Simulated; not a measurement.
Run report: C₂H₅NOSi, molecular dynamics

- system: C₂H₅NOSi, SMILES N=C=C(O)[SiH3]
- method: RKS BLYP/def2-SVP

The geometry comes from this level: PBE0-D4/def2-TZVP. Figures and captions count atoms from 1; the log counts them from 0 in places.

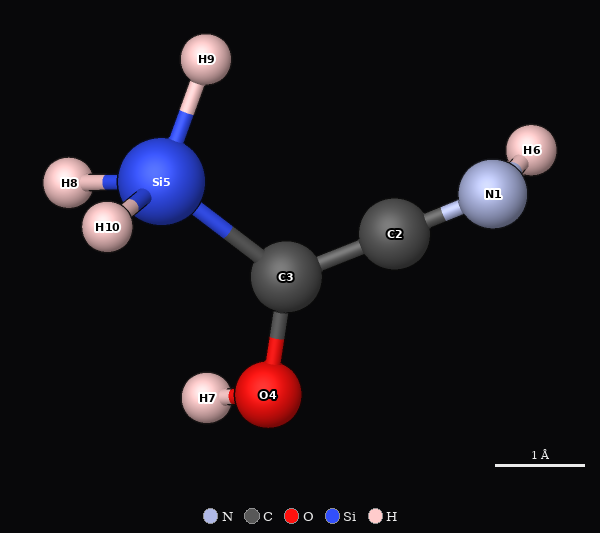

Fig. 1: The structure as given in the input (ball-and-stick view, seen at a tilt; atoms are numbered from 1 in the order of the input). Bond lengths as drawn: C–C 1.32 Å, C–N 1.22 Å, C–O 1.39 Å, C–Si 1.86 Å, H–N 1.02 Å, H–O 0.96 Å and H–Si 1.48 to 1.49 Å.

Key numbers:

```tsv
quantity	value
outcome	finished
mean temperature over the second half	561 K
trajectory	50 steps, 100 fs
ensemble	nvt_langevin
temperature in the input	700 K
time step	2 fs
potential energy (last step)	−13558.9389 eV
SCF solution under orbital rotations (last step)	stable
largest force (length of the vector) (last step)	5.854 eV/Å
dipole moment (last step)	2.85 D
hardware	4 threads of Intel Xeon, 15 GiB of memory available, shared host
wall time	35 s (CPU time 2.1 min)
peak memory	0.45 GiB
```

Notes:

So short a trajectory is not equilibrated. The logged temperature at the start can lie below the typed one, since it is counted over all degrees of freedom.

The input:
```yaml
crystal:
  periodic: [false, false, false]
  atoms:
    - {symbol: N, position_ang: [-1.193140, 2.072852, 0.803338]}
    - {symbol: C, position_ang: [-0.519359, 1.259128, 0.194455]}
    - {symbol: C, position_ang: [0.309622, 0.364726, -0.300143]}
    - {symbol: O, position_ang: [1.251980, 0.746813, -1.247838]}
    - {symbol: Si, position_ang: [0.292836, -1.359644, 0.395372]}
    - {symbol: H, position_ang: [-2.133644, 2.232288, 0.444477]}
    - {symbol: H, position_ang: [1.216713, 0.120114, -1.976484]}
    - {symbol: H, position_ang: [0.180453, -2.328151, -0.732767]}
    - {symbol: H, position_ang: [-0.875698, -1.498751, 1.298804]}
    - {symbol: H, position_ang: [1.553235, -1.660477, 1.123787]}
basis:
  gaussian: {orbitals: def2-SVP}
hamiltonian: {xc: {name: BLYP}}
md: {timestep: 2 fs, n_steps: 50, ensemble: nvt_langevin, temperature: 700, initial_velocities: maxwell_boltzmann, friction: 0.01, seed: 473}
```

Launched with:
```bash
dft run in.yaml --threads 4 --pin off --events-out ev --progress --plain --max-ram 10444MiB
```

Log:
```
Functional definition: BLYP
  name "BLYP"
  cite "Becke, Phys. Rev. A 38, 3098 (1988) doi:10.1103/PhysRevA.38.3098"
  cite "Lee, Yang & Parr, Phys. Rev. B 37, 785 (1988) doi:10.1103/PhysRevB.37.785"
  parameter beta = 0.0042
  parameter a = 0.04918
  parameter b = 0.132
  parameter c = 0.2533
  parameter d = 0.349
  exchange = b88_x(beta = beta)
  correlation = lyp_c(a = a, b = b, c = c, d = d)
1117 factors; their error is unknown
mean field evaluation 1: about -13551.0697 eV, gradient 6.2e1 eV
mean field evaluation 2: about -13534.6066 eV, gradient 1.1e2 eV
mean field evaluation 4: about -13559.0659 eV, gradient 1.3e1 eV
mean field evaluation 8: about -13559.4867 eV, gradient 1.7e-1 eV
mean field evaluation 16: about -13559.4155 eV, gradient 2.8e-4 eV
mean field -13559.41546035 eV, -498.2993272661 hartree, gradient 1.8e-5 eV, S^2 0.000000; 0 other end points of the search recorded, 0 dependent functions left out
the calculation of the forces begins
reference -13559.41580560 eV, -498.2993399537 hartree; 23, 23 occupied and 76, 76 virtual orbitals, 1117 factors
md step     0: t =     0.00 fs  T =   630.0 K  F+E_penalty+E_count = -13559.41546035 eV  E_kin = 0.814338 eV  (29 SCF iters)
these checks for a lower state are left out or cut short: starts, cluster_reference, orbital_swaps, neighbouring_geometries, increment
1117 factors; their error is unknown
mean field -13559.07736573 eV, -498.2869025177 hartree, gradient 1.4e-5 eV, S^2 0.000000; 0 other end points of the search recorded, 0 dependent functions left out
the calculation of the forces begins
reference -13559.07771134 eV, -498.2869152189 hartree; 23, 23 occupied and 76, 76 virtual orbitals, 1117 factors
md step     1: t =     2.00 fs  T =   403.0 K  F+E_penalty+E_count = -13559.07736573 eV  E_kin = 0.520942 eV  (32 SCF iters)
[... from here on the SCF iterations and repeated set-up lines of each step are left out, up to the last step ...]
md step     2: t =     4.00 fs  T =   448.6 K  F+E_penalty+E_count = -13559.09145833 eV  E_kin = 0.579924 eV  (31 SCF iters)
md step     3: t =     6.00 fs  T =   440.0 K  F+E_penalty+E_count = -13559.05371546 eV  E_kin = 0.568737 eV  (32 SCF iters)
md step     4: t =     8.00 fs  T =   333.3 K  F+E_penalty+E_count = -13558.92636665 eV  E_kin = 0.430859 eV  (31 SCF iters)
md step     5: t =    10.00 fs  T =   284.2 K  F+E_penalty+E_count = -13558.81444987 eV  E_kin = 0.367391 eV  (33 SCF iters)
md step     6: t =    12.00 fs  T =   380.8 K  F+E_penalty+E_count = -13558.90989295 eV  E_kin = 0.492259 eV  (32 SCF iters)
md step     7: t =    14.00 fs  T =   591.4 K  F+E_penalty+E_count = -13559.19361455 eV  E_kin = 0.764459 eV  (33 SCF iters)
md step     8: t =    16.00 fs  T =   583.7 K  F+E_penalty+E_count = -13559.01389063 eV  E_kin = 0.754539 eV  (32 SCF iters)
md step     9: t =    18.00 fs  T =   569.4 K  F+E_penalty+E_count = -13559.06126110 eV  E_kin = 0.735982 eV  (32 SCF iters)
md step    10: t =    20.00 fs  T =   617.8 K  F+E_penalty+E_count = -13559.05584374 eV  E_kin = 0.798619 eV  (31 SCF iters)
md step    11: t =    22.00 fs  T =   747.2 K  F+E_penalty+E_count = -13559.17690632 eV  E_kin = 0.965795 eV  (32 SCF iters)
md step    12: t =    24.00 fs  T =   546.1 K  F+E_penalty+E_count = -13558.66845697 eV  E_kin = 0.705909 eV  (33 SCF iters)
md step    13: t =    26.00 fs  T =   448.5 K  F+E_penalty+E_count = -13558.72254555 eV  E_kin = 0.579720 eV  (32 SCF iters)
md step    14: t =    28.00 fs  T =   547.2 K  F+E_penalty+E_count = -13558.78668403 eV  E_kin = 0.707356 eV  (32 SCF iters)
md step    15: t =    30.00 fs  T =   696.1 K  F+E_penalty+E_count = -13558.99348730 eV  E_kin = 0.899779 eV  (32 SCF iters)
md step    16: t =    32.00 fs  T =   524.0 K  F+E_penalty+E_count = -13558.76540848 eV  E_kin = 0.677291 eV  (32 SCF iters)
md step    17: t =    34.00 fs  T =   466.1 K  F+E_penalty+E_count = -13558.72803140 eV  E_kin = 0.602421 eV  (31 SCF iters)
md step    18: t =    36.00 fs  T =   520.0 K  F+E_penalty+E_count = -13558.90899721 eV  E_kin = 0.672123 eV  (30 SCF iters)
md step    19: t =    38.00 fs  T =   641.1 K  F+E_penalty+E_count = -13559.06744827 eV  E_kin = 0.828656 eV  (31 SCF iters)
md step    20: t =    40.00 fs  T =   457.2 K  F+E_penalty+E_count = -13558.79873823 eV  E_kin = 0.590932 eV  (32 SCF iters)
md step    21: t =    42.00 fs  T =   442.8 K  F+E_penalty+E_count = -13558.93657842 eV  E_kin = 0.572371 eV  (33 SCF iters)
md step    22: t =    44.00 fs  T =   554.2 K  F+E_penalty+E_count = -13558.91665684 eV  E_kin = 0.716382 eV  (32 SCF iters)
md step    23: t =    46.00 fs  T =   643.9 K  F+E_penalty+E_count = -13559.11879293 eV  E_kin = 0.832268 eV  (31 SCF iters)
md step    24: t =    48.00 fs  T =   549.0 K  F+E_penalty+E_count = -13559.00823180 eV  E_kin = 0.709596 eV  (32 SCF iters)
md step    25: t =    50.00 fs  T =   396.2 K  F+E_penalty+E_count = -13558.68921987 eV  E_kin = 0.512188 eV  (31 SCF iters)
md step    26: t =    52.00 fs  T =   610.2 K  F+E_penalty+E_count = -13559.00990225 eV  E_kin = 0.788747 eV  (31 SCF iters)
md step    27: t =    54.00 fs  T =   456.5 K  F+E_penalty+E_count = -13558.82484409 eV  E_kin = 0.590046 eV  (31 SCF iters)
md step    28: t =    56.00 fs  T =   517.7 K  F+E_penalty+E_count = -13558.89347493 eV  E_kin = 0.669116 eV  (31 SCF iters)
md step    29: t =    58.00 fs  T =   341.1 K  F+E_penalty+E_count = -13558.55103224 eV  E_kin = 0.440939 eV  (32 SCF iters)
md step    30: t =    60.00 fs  T =   633.4 K  F+E_penalty+E_count = -13559.06674979 eV  E_kin = 0.818782 eV  (31 SCF iters)
md step    31: t =    62.00 fs  T =   627.9 K  F+E_penalty+E_count = -13558.93610745 eV  E_kin = 0.811660 eV  (31 SCF iters)
md step    32: t =    64.00 fs  T =   511.0 K  F+E_penalty+E_count = -13558.82027518 eV  E_kin = 0.660562 eV  (31 SCF iters)
md step    33: t =    66.00 fs  T =   361.6 K  F+E_penalty+E_count = -13558.70629552 eV  E_kin = 0.467371 eV  (31 SCF iters)
md step    34: t =    68.00 fs  T =   507.5 K  F+E_penalty+E_count = -13558.99950318 eV  E_kin = 0.655982 eV  (31 SCF iters)
md step    35: t =    70.00 fs  T =   424.8 K  F+E_penalty+E_count = -13558.74019448 eV  E_kin = 0.549049 eV  (32 SCF iters)
md step    36: t =    72.00 fs  T =   367.7 K  F+E_penalty+E_count = -13558.65848840 eV  E_kin = 0.475229 eV  (32 SCF iters)
md step    37: t =    74.00 fs  T =   473.1 K  F+E_penalty+E_count = -13558.80482779 eV  E_kin = 0.611506 eV  (32 SCF iters)
md step    38: t =    76.00 fs  T =   606.9 K  F+E_penalty+E_count = -13558.91029259 eV  E_kin = 0.784498 eV  (30 SCF iters)
md step    39: t =    78.00 fs  T =   775.3 K  F+E_penalty+E_count = -13559.06741516 eV  E_kin = 1.002126 eV  (32 SCF iters)
md step    40: t =    80.00 fs  T =   544.4 K  F+E_penalty+E_count = -13558.62396591 eV  E_kin = 0.703674 eV  (31 SCF iters)
md step    41: t =    82.00 fs  T =   592.9 K  F+E_penalty+E_count = -13558.72388109 eV  E_kin = 0.766363 eV  (31 SCF iters)
md step    42: t =    84.00 fs  T =   635.5 K  F+E_penalty+E_count = -13558.53043621 eV  E_kin = 0.821442 eV  (32 SCF iters)
md step    43: t =    86.00 fs  T =   741.7 K  F+E_penalty+E_count = -13558.67727472 eV  E_kin = 0.958702 eV  (37 SCF iters)
md step    44: t =    88.00 fs  T =   478.9 K  F+E_penalty+E_count = -13558.29189581 eV  E_kin = 0.619003 eV  (33 SCF iters)
md step    45: t =    90.00 fs  T =   626.8 K  F+E_penalty+E_count = -13558.65430744 eV  E_kin = 0.810241 eV  (32 SCF iters)
md step    46: t =    92.00 fs  T =   644.3 K  F+E_penalty+E_count = -13558.69831200 eV  E_kin = 0.832800 eV  (39 SCF iters)
md step    47: t =    94.00 fs  T =   740.5 K  F+E_penalty+E_count = -13559.05931133 eV  E_kin = 0.957203 eV  (32 SCF iters)
md step    48: t =    96.00 fs  T =   681.1 K  F+E_penalty+E_count = -13558.95416746 eV  E_kin = 0.880344 eV  (32 SCF iters)
md step    49: t =    98.00 fs  T =   697.7 K  F+E_penalty+E_count = -13559.04669240 eV  E_kin = 0.901908 eV  (31 SCF iters)
these checks for a lower state are left out or cut short: starts, cluster_reference, orbital_swaps, neighbouring_geometries, increment
1117 factors; their error is unknown
mean field -13558.93857073 eV, -498.2818018956 hartree, gradient 1.5e-5 eV, S^2 0.000000; 0 other end points of the search recorded, 0 dependent functions left out
the calculation of the forces begins
reference -13558.93892851 eV, -498.2818150438 hartree; 23, 23 occupied and 76, 76 virtual orbitals, 1117 factors
1117 factors; their error is unknown
mean field evaluation 416: about -13550.5894 eV, gradient 6.2e1 eV
mean field -13558.93857073 eV, -498.2818018956 hartree, gradient 2.0e-5 eV, S^2 0.000000; 1 other end points of the search recorded, 0 dependent functions left out
the calculation of the forces begins
reference -13558.93892851 eV, -498.2818150438 hartree; 23, 23 occupied and 76, 76 virtual orbitals, 1117 factors
md step    50: t =   100.00 fs  T =   598.8 K  F+E_penalty+E_count = -13558.93857073 eV  E_kin = 0.774059 eV  (31 SCF iters)
```

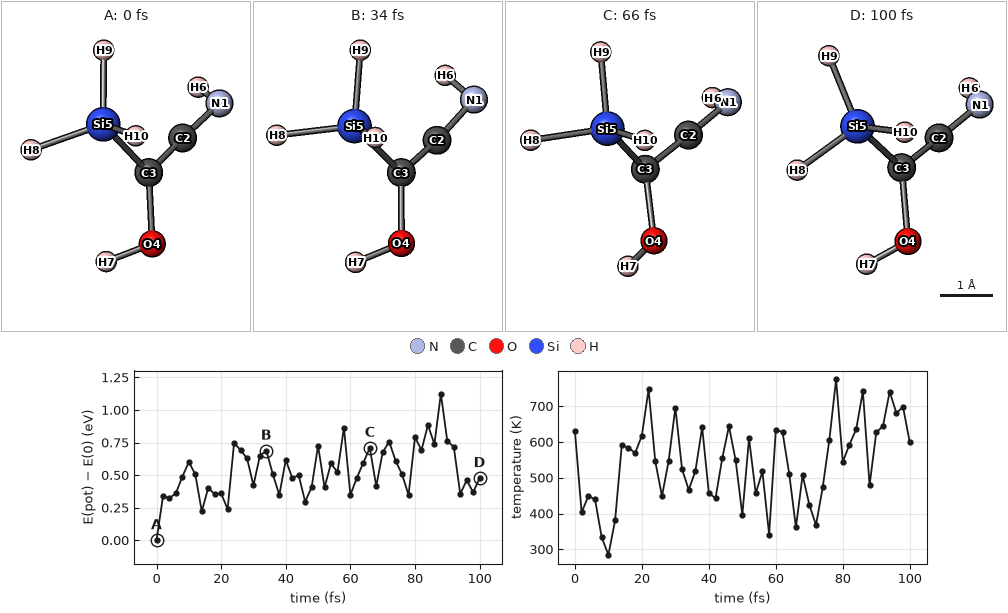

Fig. 2: Frames of the molecular dynamics (ball-and-stick, seen at a tilt) above the curves, on which the letters mark them. The trajectory kept here has 51 frames over 100 fs. The temperature starts at 630 K, ranges from 284 to 775 K and averages 561 K over the second half. The potential energy ends 0.477 eV above its first value. After an unweighted best fit of the last frame on the first, the root-mean-square displacement is 0.31 Å, and H9 has moved furthest (0.62 Å).

```
Total energy: -13558.93892851 eV, -498.2818150438 hartree
Atom 0 at    -0.629589     2.464737     0.653140 Å, force    -2.443204     5.169432     1.256676 eV/Å
Atom 1 at    -0.248259     1.466498     0.147965 Å, force     1.719814    -5.187745    -1.408263 eV/Å
Atom 2 at     0.286362     0.238593    -0.063154 Å, force     0.562097     0.209421    -0.918257 eV/Å
Atom 3 at     1.510217     0.162607    -0.837381 Å, force    -0.041087     1.834093     3.000869 eV/Å
Atom 4 at    -0.074423    -1.389855     0.828285 Å, force     1.580301    -0.786145     0.809306 eV/Å
Atom 5 at    -1.414792     3.038029     0.205687 Å, force     0.803631    -0.690895     0.500549 eV/Å
Atom 6 at     1.404302    -0.323127    -1.620948 Å, force    -0.763224    -1.581473    -2.202420 eV/Å
Atom 7 at     0.188028    -2.520030    -0.124086 Å, force    -0.019985     0.116441    -0.277406 eV/Å
Atom 8 at    -1.379028    -1.748950     1.432679 Å, force    -0.461889     0.458064     0.105274 eV/Å
Atom 9 at     1.032987    -1.671040     1.960400 Å, force    -0.936454     0.458807    -0.866328 eV/Å
Dipole moment:    -0.426056     0.183318    -0.368414 e Å
```

Trajectory as extended XYZ (Å, eV, eV/Å), 10 of the 51 frames kept, from step=0 to step=50:
```
10
Properties=species:S:1:pos:R:3:forces:R:3 step=0 time_fs=0.0 energy=-13559.41546 temperature=630.0
N    -1.1931    2.0729    0.8033   -0.2985   1.0426   1.0241
C    -0.5194    1.2591    0.1945   -0.0517  -0.1690  -0.2328
C     0.3096    0.3647   -0.3001    0.3722  -0.5616  -0.2750
O     1.2520    0.7468   -1.2478    0.6215   0.6363   0.0655
Si    0.2928   -1.3596    0.3954    0.0435  -0.2021   0.0532
H    -2.1336    2.2323    0.4445   -0.6731   0.1554  -0.1863
H     1.2167    0.1201   -1.9765   -0.0225  -0.5233  -0.5897
H     0.1805   -2.3282   -0.7328   -0.0159  -0.1996  -0.1809
H    -0.8757   -1.4988    1.2988   -0.2064  -0.0777   0.1771
H     1.5532   -1.6605    1.1238    0.2310  -0.1010   0.1447
10
Properties=species:S:1:pos:R:3:forces:R:3 step=6 time_fs=12.0 energy=-13558.90989 temperature=380.8
N    -1.2469    2.1244    0.7883    2.7239  -1.6014  -0.3436
C    -0.5447    1.2640    0.1700   -0.0800   1.0949   0.3311
C     0.3434    0.3560   -0.3030   -0.9627   0.5012   0.5585
O     1.3548    0.6591   -1.2261   -0.1878  -1.0539  -1.5374
Si    0.2386   -1.3710    0.4453    1.8094   0.0261   0.0757
H    -2.0840    2.3493    0.2964   -1.7306   0.2761  -0.6250
H     1.2791    0.0265   -2.0511    0.0056   1.2600   1.9841
H     0.2705   -2.1941   -0.7873   -0.6386  -0.6444  -0.1977
H    -0.9587   -1.4530    1.4150    0.6942  -0.2440  -0.4428
H     1.7577   -1.7504    0.9117   -1.6334   0.3855   0.1972
10
Properties=species:S:1:pos:R:3:forces:R:3 step=11 time_fs=22.0 energy=-13559.17691 temperature=747.2
N    -1.2138    2.1307    0.7430    0.1963   1.1317   1.3705
C    -0.5203    1.3374    0.1430    1.0389  -1.4240  -0.9545
C     0.3176    0.3694   -0.2655    0.6930  -0.6016  -0.1626
O     1.4417    0.5655   -1.1713   -1.3397  -0.4332   0.1353
Si    0.2245   -1.4095    0.4688   -0.4879  -0.2432   0.4916
H    -2.1364    2.4320    0.4728   -0.8716   0.0795  -0.5289
H     1.2193   -0.0593   -1.9125    0.3794   0.5221   0.3316
H    -0.1057   -2.4379   -0.6832    0.5248   0.6480   0.7353
H    -0.9428   -1.5510    1.4899    0.5210   0.1888  -0.5997
H     1.5037   -1.7606    1.3040   -0.6542   0.1319  -0.8186
10
Properties=species:S:1:pos:R:3:forces:R:3 step=17 time_fs=34.0 energy=-13558.72803 temperature=466.1
N    -1.1531    2.1951    0.7152   -2.6737   0.6300  -0.6919
C    -0.4654    1.4014    0.0758    1.7516  -2.8152  -0.1708
C     0.3501    0.3279   -0.2440   -1.0586   0.9180   0.7012
O     1.4736    0.4402   -1.0539    0.0472  -0.2188  -2.0048
Si    0.1880   -1.4234    0.5076   -3.4875   0.8837  -1.5709
H    -2.1805    2.2533    0.2922    1.8909   0.2914   0.8026
H     1.2512    0.0533   -1.9683    0.3859   0.5338   1.3289
H    -0.1935   -2.5187   -0.4778    0.2285   0.4254  -0.2446
H    -0.8860   -1.5625    1.5197   -0.5452   0.3508   0.1929
H     1.2225   -1.9113    1.2061    3.4610  -0.9991   1.6574
10
Properties=species:S:1:pos:R:3:forces:R:3 step=22 time_fs=44.0 energy=-13558.91666 temperature=554.2
N    -1.1091    2.2340    0.7011   -0.8836  -0.1857  -1.5623
C    -0.4252    1.3796    0.0796   -1.1293   0.4723   1.3559
C     0.2986    0.3051   -0.2206    0.3257  -0.7565  -0.0755
O     1.4754    0.3694   -0.9713    0.1904  -0.0492  -3.0155
Si    0.1010   -1.4496    0.5506    1.9083   0.3976   0.2886
H    -2.0562    2.4592    0.2063    1.4477  -0.2253   0.7254
H     1.2914    0.2460   -2.0048    0.2489   0.2420   2.6865
H    -0.0243   -2.4229   -0.5844   -0.2916  -0.0743   0.0695
H    -1.0335   -1.4319    1.5330    0.0773  -0.2813   0.0001
H     1.6012   -1.8289    1.1831   -1.8937   0.4604  -0.4728
10
Properties=species:S:1:pos:R:3:forces:R:3 step=28 time_fs=56.0 energy=-13558.89348 temperature=517.7
N    -1.0482    2.2924    0.6566    1.4466  -0.7125   0.3873
C    -0.3987    1.3553    0.1581   -1.6918   1.2258   0.3189
C     0.2184    0.2438   -0.2286    0.8689  -0.3628  -0.0028
O     1.4955    0.2801   -0.9011   -0.7792   0.2794  -1.2001
Si    0.0289   -1.4589    0.5706    1.6158   0.6846   1.0880
H    -1.8393    2.8153    0.2817   -0.2589  -0.2001  -0.6044
H     1.2701    0.3450   -1.8793    0.3800  -0.1069   1.0646
H    -0.0955   -2.4390   -0.5607    0.0389  -0.2194   0.2767
H    -1.1167   -1.5035    1.5851    0.3400  -0.1577  -0.3958
H     1.5291   -1.4960    1.3678   -1.9602  -0.4304  -0.9324
10
Properties=species:S:1:pos:R:3:forces:R:3 step=33 time_fs=66.0 energy=-13558.70630 temperature=361.6
N    -0.9574    2.3525    0.6823    0.1792   0.2597   0.0336
C    -0.4150    1.3586    0.2061    1.3046  -2.2717  -0.9672
C     0.2016    0.1967   -0.2409   -0.3254   2.2904   0.4451
O     1.4896    0.2263   -0.8641    0.3935   0.0724   4.4834
Si    0.0179   -1.4220    0.5860   -3.1625  -1.5935  -1.0284
H    -1.6269    2.8176    0.0563   -0.4640   0.2087  -0.0187
H     1.3986    0.3004   -1.7604   -0.6504   0.3272  -4.4419
H    -0.2603   -2.6605   -0.2776    0.5692   0.5447  -0.2427
H    -1.1953   -1.6298    1.4393   -0.3010   0.5960   0.1906
H     1.0431   -1.6863    1.4575    2.4569  -0.4339   1.5461
10
Properties=species:S:1:pos:R:3:forces:R:3 step=39 time_fs=78.0 energy=-13559.06741 temperature=775.3
N    -0.8261    2.4323    0.6662   -0.7363  -0.1722  -0.2641
C    -0.3663    1.3716    0.2217    0.8554  -0.3295  -0.5696
C     0.1964    0.2460   -0.2465    0.1925  -0.7882   1.3162
O     1.4957    0.1835   -0.8274   -0.6035   0.7868  -3.2612
Si   -0.0143   -1.4239    0.6573   -1.1292   0.6119  -0.2250
H    -1.6230    2.7390    0.0629    0.1395   0.4042   0.2540
H     1.3128    0.2290   -1.8627    0.7232  -0.1683   2.4520
H     0.0609   -2.5989   -0.2699   -0.1529   0.0612  -0.1049
H    -1.3373   -1.3153    1.3956    0.1861  -0.3461  -0.0726
H     1.0782   -1.5726    1.6167    0.5251  -0.0600   0.4752
10
Properties=species:S:1:pos:R:3:forces:R:3 step=44 time_fs=88.0 energy=-13558.29190 temperature=478.9
N    -0.7572    2.4937    0.6489    1.3481  -2.8874  -1.0046
C    -0.2739    1.3935    0.1721   -1.9584   3.1079   1.0832
C     0.2341    0.2095   -0.1763    0.7902   0.2412   0.4497
O     1.5193    0.1695   -0.8273   -1.6988  -0.5026  -4.5401
Si   -0.0560   -1.4333    0.7335    0.7020   1.9726   1.0362
H    -1.5579    2.9524    0.1636    0.3028  -0.3426  -0.1812
H     1.2164   -0.0042   -1.9247    1.4746   0.5830   4.0387
H     0.2270   -2.3707   -0.3929   -0.2586  -0.5994   0.3493
H    -1.4622   -1.2088    1.3491    0.6408  -0.8187  -0.2002
H     1.1356   -1.2922    1.8519   -1.3427  -0.7541  -1.0310
10
Properties=species:S:1:pos:R:3:forces:R:3 step=50 time_fs=100.0 energy=-13558.93857 temperature=598.8
N    -0.6296    2.4647    0.6531   -2.4432   5.1694   1.2567
C    -0.2483    1.4665    0.1480    1.7198  -5.1877  -1.4083
C     0.2864    0.2386   -0.0632    0.5621   0.2094  -0.9183
O     1.5102    0.1626   -0.8374   -0.0411   1.8341   3.0009
Si   -0.0744   -1.3899    0.8283    1.5803  -0.7861   0.8093
H    -1.4148    3.0380    0.2057    0.8036  -0.6909   0.5005
H     1.4043   -0.3231   -1.6209   -0.7632  -1.5815  -2.2024
H     0.1880   -2.5200   -0.1241   -0.0200   0.1164  -0.2774
H    -1.3790   -1.7490    1.4327   -0.4619   0.4581   0.1053
H     1.0330   -1.6710    1.9604   -0.9365   0.4588  -0.8663
```
